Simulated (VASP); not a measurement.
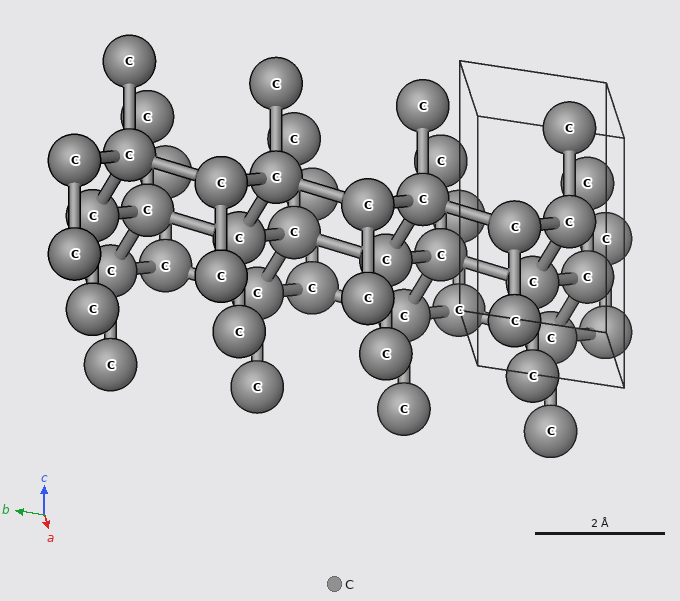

The input geometry (ball-and-stick view of the cell of the calculation, repeated 3 × 4 × 1, seen at an oblique angle). Near neighbours in the crystal (not all of them lie inside the picture): C has 4 C at 1.53 to 1.55 Å.

## Single-point calculation of C

C (P6₃/mmc, 4 atoms in the cell), computed with Kohn-Sham DFT of a periodic cell, LDA, VASP PAW LDA potentials, recommended, no spin polarisation (VASP 6.6.1).

The structure derives from an entry of the Crystallography Open Database.

### INCAR
```
  PREC = Accurate
  ENCUT = 520
  EDIFF = 1E-6
  ISMEAR = 0
  SIGMA = 0.1
  LREAL = F
  LASPH = T
  NELM = 60
  ALGO = Normal
  ISIF = 2
  LWAVE = F
  LCHARG = T
  LELF = T
  LVHAR = T
  NBANDS = 16
```

### KPOINTS
```
Automatic mesh
0
Gamma
  9 9 6
```

### POSCAR
```
C
1.0
    2.4832568162      0.0000000000      0.0000000000
   -1.2416284081      2.1505634869      0.0000000000
    0.0000000000      0.0000000000      4.1362654862
C
4
Direct
    0.3333333333      0.6666666667      0.0628341873
    0.6666666667      0.3333333333      0.5628341873
    0.3333333333      0.6666666667      0.4371658127
    0.6666666667      0.3333333333      0.9371658127
```

Machine: 1 thread of Intel Xeon (Sapphire Rapids), 64 GiB of memory available, shared host.

Run as:
```bash
cat potpaw_LDA.64/C/POTCAR > POTCAR
mpirun -np 1 vasp_std > vasp.out
```

### OSZICAR
```
N       E                     dE             d eps       ncg     rms          rms(c)
DAV:   1     0.155710817098E+02    0.15571E+02   -0.83987E+03  1536   0.978E+02
DAV:   2    -0.403280142107E+02   -0.55899E+02   -0.51762E+02  2168   0.188E+02
DAV:   3    -0.421177168107E+02   -0.17897E+01   -0.17828E+01  1896   0.283E+01
DAV:   4    -0.421245427409E+02   -0.68259E-02   -0.68249E-02  1904   0.220E+00
DAV:   5    -0.421245776797E+02   -0.34939E-04   -0.34938E-04  1888   0.138E-01    0.833E+00
DAV:   6    -0.408385384528E+02    0.12860E+01   -0.81685E-01  1768   0.561E+00    0.484E+00
DAV:   7    -0.403906460391E+02    0.44789E+00   -0.91905E-01  1960   0.610E+00    0.106E+00
DAV:   8    -0.403898169190E+02    0.82912E-03   -0.18627E-02  1640   0.930E-01    0.492E-02
DAV:   9    -0.403897825055E+02    0.34414E-04   -0.10196E-04  1944   0.798E-02    0.286E-02
DAV:  10    -0.403897863169E+02   -0.38114E-05   -0.62987E-06  1920   0.187E-02    0.650E-03
DAV:  11    -0.403897861375E+02    0.17940E-06   -0.55895E-07  1256   0.490E-03
   1 F= -.40389786E+02 E0= -.40389786E+02  d E =-.167966E-13
```

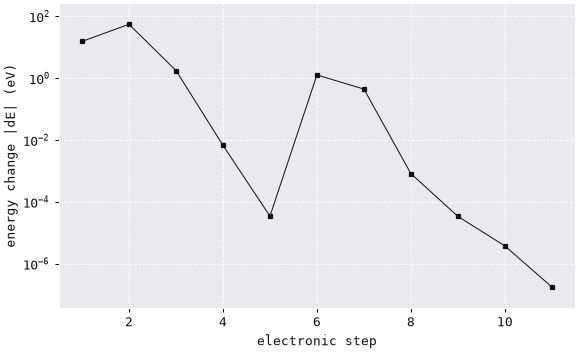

Convergence of the self-consistent field: energy change |dE| against the electronic step. It takes 11 electronic steps. The density is held fixed in the first few steps, and dE rises again when its update begins.

### Parts of OUTCAR
```
PREC = Accurate
   ENCUT = 520
   EDIFF = 1E-6
   ISMEAR = 0
   LREAL = F
   LASPH = T
   NELM = 60
   ISIF = 2

 ion  position               nearest neighbor table
   1  0.333  0.667  0.063-   4 1.53   4 1.53   4 1.53   3 1.55
   2  0.667  0.333  0.563-   3 1.53   3 1.53   3 1.53   4 1.55
   3  0.333  0.667  0.437-   2 1.53   2 1.53   2 1.53   1 1.55
   4  0.667  0.333  0.937-   1 1.53   1 1.53   1 1.53   2 1.55

  LATTYP: Found a hexagonal cell.
 ALAT       =     2.4832568162
 C/A-ratio  =     1.6656615857

  Lattice vectors:

 A1 = (   2.4832568162,   0.0000000000,   0.0000000000)
 A2 = (  -1.2416284081,   2.1505634869,   0.0000000000)
 A3 = (   0.0000000000,   0.0000000000,   4.1362654862)

Analysis of symmetry for initial positions (statically):
=====================================================================
 Subroutine PRICEL returns:
 Original cell was already a primitive cell.

 Routine SETGRP: Setting up the symmetry group for a
 hexagonal supercell.

 Subroutine GETGRP returns: Found 24 space group operations
 (whereof 12 operations were pure point group operations)
 out of a pool of 24 trial point group operations.

The static configuration has the point symmetry D_3d.
 The point group associated with its full space group is D_6h.

Analysis of symmetry for dynamics (positions and initial velocities):
=====================================================================
 Subroutine PRICEL returns:
 Original cell was already a primitive cell.

 Routine SETGRP: Setting up the symmetry group for a
 hexagonal supercell.

 Subroutine GETGRP returns: Found 24 space group operations
 (whereof 12 operations were pure point group operations)
 out of a pool of 24 trial point group operations.

The dynamic configuration has the point symmetry D_3d.
 The point group associated with its full space group is D_6h.

 Subroutine INISYM returns: Found 24 space group operations
 (whereof 12 operations are pure point group operations),
 and found     1 'primitive' translations

----------------------------------------------------------------------------------------

                                     Primitive cell

  volume of cell :      22.0893

  direct lattice vectors                    reciprocal lattice vectors
     2.483256816  0.000000000  0.000000000     0.402696972  0.232497205  0.000000000
    -1.241628408  2.150563487  0.000000000     0.000000000  0.464994410  0.000000000
     0.000000000  0.000000000  4.136265486     0.000000000  0.000000000  0.241763978

  length of vectors
     2.483256816  2.483256816  4.136265486     0.464994410  0.464994410  0.241763978

  position of ions in fractional coordinates (direct lattice)
     0.333333333  0.666666667  0.062834187
     0.666666667  0.333333333  0.562834187
     0.333333333  0.666666667  0.437165813
     0.666666667  0.333333333  0.937165813

  ion indices of the primitive-cell ions
   primitive index   ion index
                 1           1
                 2           2
                 3           3
                 4           4

----------------------------------------------------------------------------------------

 KPOINTS: Automatic mesh

Automatic generation of k-mesh.
 Grid dimensions read from file:
 generate k-points for:    9    9    6

 Generating k-lattice:

  Cartesian coordinates                     Fractional coordinates (reciprocal lattice)
     0.044744108  0.025833023  0.000000000     0.111111111  0.000000000  0.000000000
     0.000000000  0.051666046  0.000000000     0.000000000  0.111111111  0.000000000
     0.000000000  0.000000000  0.040293996     0.000000000  0.000000000  0.166666667

  Length of vectors
     0.051666046  0.051666046  0.040293996

  Shift w.r.t. Gamma in fractional coordinates (k-lattice)
     0.000000000  0.000000000  0.000000000

 Subroutine IBZKPT returns following result:
 ===========================================

 Found     48 irreducible k-points:

 Following reciprocal coordinates:
            Coordinates               Weight
  0.000000  0.000000  0.000000      1.000000
  0.111111  0.000000  0.000000      6.000000
  0.222222 -0.000000  0.000000      6.000000
  0.333333  0.000000  0.000000      6.000000
  0.444444 -0.000000  0.000000      6.000000
  0.111111  0.111111  0.000000      6.000000
  0.222222  0.111111  0.000000     12.000000
  0.333333  0.111111  0.000000     12.000000
  0.444444  0.111111  0.000000      6.000000
  0.222222  0.222222  0.000000      6.000000
  0.333333  0.222222  0.000000     12.000000
  0.333333  0.333333  0.000000      2.000000
  0.000000  0.000000  0.166667      2.000000
  0.111111  0.000000  0.166667     12.000000
  0.222222 -0.000000  0.166667     12.000000
  0.333333  0.000000  0.166667     12.000000
  0.444444 -0.000000  0.166667     12.000000
  0.111111  0.111111  0.166667     12.000000
  0.222222  0.111111  0.166667     24.000000
  0.333333  0.111111  0.166667     24.000000
  0.444444  0.111111  0.166667     12.000000
  0.222222  0.222222  0.166667     12.000000
  0.333333  0.222222  0.166667     24.000000
  0.333333  0.333333  0.166667      4.000000
 [... further k-points ...]
   k-points           NKPTS =     48   k-points in BZ     NKDIM =     48   number of bands    NBANDS=     16
   number of dos      NEDOS =    301   number of ions     NIONS =      4
   total plane-waves  NPLWV =  10368
   dimension x,y,z NGX =    18 NGY =   18 NGZ =   32
   dimension x,y,z NGXF=    36 NGYF=   36 NGZF=   64
   ions per type =               4
   NGX,Y,Z   is equivalent  to a cutoff of  12.05, 12.05, 12.86 a.u.
   NGXF,Y,Z  is equivalent  to a cutoff of  24.10, 24.10, 25.72 a.u.
 SYSTEM =  unknown system
   PREC   = accura    normal or accurate (medium, high low for compatibility)
   ISTART =      0    job   : 0-new  1-cont  2-samecut
   ICHARG =      2    charge: 1-file 2-atom 10-const
   ISPIN  =      1    spin polarized calculation?
   LNONCOLLINEAR =      F non collinear calculations
   LSORBIT =      F    spin-orbit coupling
   LASPH  =      T    aspherical Exc in radial PAW
   ENCUT  =  520.0 eV  38.22 Ry    6.18 a.u.   4.62  4.62  7.69*2*pi/ulx,y,z
   NELM   =     60;   NELMIN=  2; NELMDL= -5     # of ELM steps
   EDIFF  = 0.1E-05   stopping-criterion for ELM
   LREAL  =      F    real-space projection
   EDIFFG = 0.1E-04   stopping-criterion for IOM
   NSW    =      0    number of steps for IOM
   IBRION =     -1    ionic relax: 0-MD 1-quasi-New 2-CG
   NFREE  =      0    steps in history (QN), initial steepest desc. (CG)
   ISIF   =      2    stress and relaxation
   ISYM   =      2    0-nonsym 1-usesym 2-fastsym
   POTIM  = 0.5000    time-step for ionic-motion
   TEBEG  =    0.0;   TEEND  =   0.0 temperature during run
   PSTRESS=    0.0 pullay stress
   NELECT =      16.0000    total number of electrons
   NUPDOWN=      -1.0000    fix difference up-down
   EMIN   =  10.00;   EMAX   =-10.00  energy-range for DOS
   EFERMI =   0.00;   METHOD = LEGACY
   ISMEAR =     0;   SIGMA  =   0.10  broadening in eV -4-tet -1-fermi 0-gaus
   EFERMI_NEDOS =   21; number of points for ismear=-14 and -15
   IALGO  =     38    algorithm
   IMIX   =      4    mixing-type and parameters
     AMIX     =   0.40;   BMIX     =  1.00
     AMIX_MAG =   1.60;   BMIX_MAG =  1.00
  volume/ion in A,a.u.               =       5.52        37.27
  Fermi-wavevector in a.u.,A,eV,Ry     =   1.470237  2.778345 29.410316  2.161597
  Thomas-Fermi vector in A             =   2.585518
   LORBIT       =      0    0 simple, 1 ext, 2 COOP (PROOUT), +10 PAW based schemes
   GGA     = CA    functional components
   LHFCALC =     F    Hartree Fock is set to
   AEXX    =    0.0000 exact exchange contribution
   IVDW    =     0    specifies the selected vdW correction
   LEPSILON=     F    determine dielectric tensor
   LRPA    =     F    only Hartree local field effects (RPA)
 non-spin polarized calculation
 Gauss-broadening in eV      SIGMA  =   0.10
  energy-cutoff  :      520.00
  volume of cell :       22.09
 maximum number of plane-waves:       605
   NGX =  9   NGY =  9   NGZ = 15

 number of electron      15.9999992 magnetization

 Free energy of the ion-electron system (eV)
  ---------------------------------------------------
  ext. energy  EPLUGINS =         0.00000000
  ---------------------------------------------------
  free energy    TOTEN  =       -40.38978614 eV

  energy without entropy =      -40.38978614  energy(sigma->0) =      -40.38978614

 E-fermi :  10.9075     XC(G=0): -13.6235     alpha+bet :-18.4588

 val. band max:       10.4243163103   @ k =   0.0000   0.0000   0.0000
 cond. band min:      13.4322556415   @ k =   0.3333   0.3333   0.0000
 fundamental gap:      3.0079393313
 Fermi energy:        10.9075301009

 k-point     1 :       0.0000    0.0000    0.0000
  band No.  band energies     occupation
      1     -11.5806      2.00000
      2      -5.8015      2.00000
      3      -3.5744      2.00000
      4       7.2748      2.00000
      5       7.2748      2.00000
      6       9.9034      2.00000
      7      10.4243      2.00000
      8      10.4243      2.00000
      9      15.3935      0.00000
     10      15.3935      0.00000
     11      15.7724      0.00000
     12      19.0611      0.00000
     13      20.0485      0.00000
     14      20.0485      0.00000
     15      25.4686      0.00000
     16      28.0861      0.00000

 k-point     2 :       0.1111    0.0000    0.0000
  band No.  band energies     occupation
      1     -11.2683      2.00000
      2      -5.5234      2.00000
      3      -3.2784      2.00000
      4       5.8292      2.00000
      5       6.6602      2.00000
      6       9.2001      2.00000
      7       9.4513      2.00000
      8       9.8784      2.00000
      9      15.5370      0.00000
     10      16.1833      0.00000
     11      16.2858      0.00000
     12      19.9329      0.00000
     13      20.3151      0.00000
     14      21.0089      0.00000
     15      25.7689      0.00000
     16      26.9404      0.00000

 k-point     3 :       0.2222   -0.0000    0.0000
  band No.  band energies     occupation
      1     -10.3379      2.00000
      2      -4.6936      2.00000
      3      -2.4264      2.00000
      4       2.7918      2.00000
      5       5.4661      2.00000
      6       6.6143      2.00000
      7       8.2240      2.00000
      8       8.7826      2.00000
      9      15.4512      0.00000
     10      17.1869      0.00000
     11      17.6107      0.00000
     12      20.8090      0.00000
     13      20.9174      0.00000
     14      23.2097      0.00000
     15      24.9935      0.00000
     16      26.4270      0.00000

 k-point     4 :       0.3333    0.0000    0.0000
  band No.  band energies     occupation
      1      -8.8148      2.00000
      2      -3.3306      2.00000
      3      -1.4710      2.00000
      4      -0.1210      2.00000
      5       3.7484      2.00000
      6       4.4381      2.00000
      7       6.4339      2.00000
      8       7.8170      2.00000
      9      15.1915      0.00000
     10      18.1018      0.00000
     11      18.4797      0.00000
     12      19.5166      0.00000
     13      21.2495      0.00000
     14      25.1935      0.00000
     15      25.5270      0.00000
     16      26.8777      0.00000

 k-point     5 :       0.4444   -0.0000    0.0000
  band No.  band energies     occupation
      1      -6.8275      2.00000
      2      -3.7107      2.00000
      3      -1.5170      2.00000
      4       0.6450      2.00000
      5       1.1071      2.00000
      6       3.8762      2.00000
      7       4.6354      2.00000
      8       7.2836      2.00000
      9      14.9811      0.00000
     10      18.4853      0.00000
     11      18.7225      0.00000
     12      18.7757      0.00000
     13      21.7513      0.00000
     14      23.7879      0.00000
     15      26.9893      0.00000
     16      28.7074      0.00000

 [... the levels of 18 k-points are left out ...]

 k-point    24 :       0.3333    0.3333    0.1667
  band No.  band energies     occupation
      1      -4.0748      2.00000
      2      -4.0748      2.00000
      3      -0.8658      2.00000
      4      -0.1067      2.00000
      5      -0.1067      2.00000
      6       2.7199      2.00000
      7       4.0058      2.00000
      8       4.0058      2.00000
      9      14.2901      0.00000
     10      20.9577      0.00000
     11      20.9577      0.00000
     12      23.1875      0.00000
     13      23.1875      0.00000
     14      24.5889      0.00000
     15      26.2753      0.00000
     16      26.2753      0.00000

 [... further k-points ...]

------------------------ aborting loop because EDIFF is reached ----------------------------------------

  FORCE on cell =-STRESS in cart. coord.  units (eV):
  Direction    XX          YY          ZZ          XY          YZ          ZX
  --------------------------------------------------------------------------------------
  -------------------------------------------------------------------------------------
  Total        0.2248580      0.2248580      0.2153885      0.0000000      0.0000000      0.0000000
  in kB       16.3093467     16.3093467     15.6225063      0.0000000      0.0000000      0.0000000
  external PRESSURE =      16.0803999 kB  Pullay stress =       0.0000000 kB

 VOLUME and BASIS-vectors are now :
 -----------------------------------------------------------------------------
  energy-cutoff  :      520.00
  volume of cell :       22.09
      direct lattice vectors                 reciprocal lattice vectors
     2.483256816  0.000000000  0.000000000     0.402696972  0.232497205  0.000000000
    -1.241628408  2.150563487  0.000000000     0.000000000  0.464994410  0.000000000
     0.000000000  0.000000000  4.136265486     0.000000000  0.000000000  0.241763978

 POSITION                                       TOTAL-FORCE (eV/Angst)
 -----------------------------------------------------------------------------------
     -0.00000      1.43371      0.25990        -0.000000     -0.000000      0.003355
      1.24163      0.71685      2.32803         0.000000      0.000000      0.003355
     -0.00000      1.43371      1.80823         0.000000      0.000000     -0.003355
      1.24163      0.71685      3.87637         0.000000      0.000000     -0.003355
 -----------------------------------------------------------------------------------
    total drift:                               -0.000000      0.000000     -0.000000

  FREE ENERGIE OF THE ION-ELECTRON SYSTEM (eV)
  ---------------------------------------------------
  free  energy   TOTEN  =       -40.3897861375 eV

  energy  without entropy=      -40.3897861375  energy(sigma->0) =      -40.38978614
```

### CONTCAR
```
C
   1.00000000000000
     2.4832568161999999    0.0000000000000000    0.0000000000000000
    -1.2416284081000000    2.1505634868999999    0.0000000000000000
     0.0000000000000000    0.0000000000000000    4.1362654862000001
  C
     4
Direct
     0.3333333332999970    0.6666666667000030    0.0628341872999982
     0.6666666667000030    0.3333333332999970    0.5628341872999982
     0.3333333332999970    0.6666666667000030    0.4371658127000018
     0.6666666667000030    0.3333333332999970    0.9371658127000018

  0.00000000E+00  0.00000000E+00  0.00000000E+00
  0.00000000E+00  0.00000000E+00  0.00000000E+00
  0.00000000E+00  0.00000000E+00  0.00000000E+00
  0.00000000E+00  0.00000000E+00  0.00000000E+00
```

### Results in brief

```csv
quantity,value
outcome,converged
space group (tolerance 0.01 Å),P6₃/mmc (194)
electrons treated,16
free energy,−40.3898 eV
Fermi energy,10.908 eV
gap on the k-point mesh,3.01 eV
pressure,1.61 GPa
largest force (length of the vector),0.003 eV/Å
wall time,7.8 s
peak memory,0.12 GiB
```

### Remarks

Points of doubt noted for this run: lda forms differ.
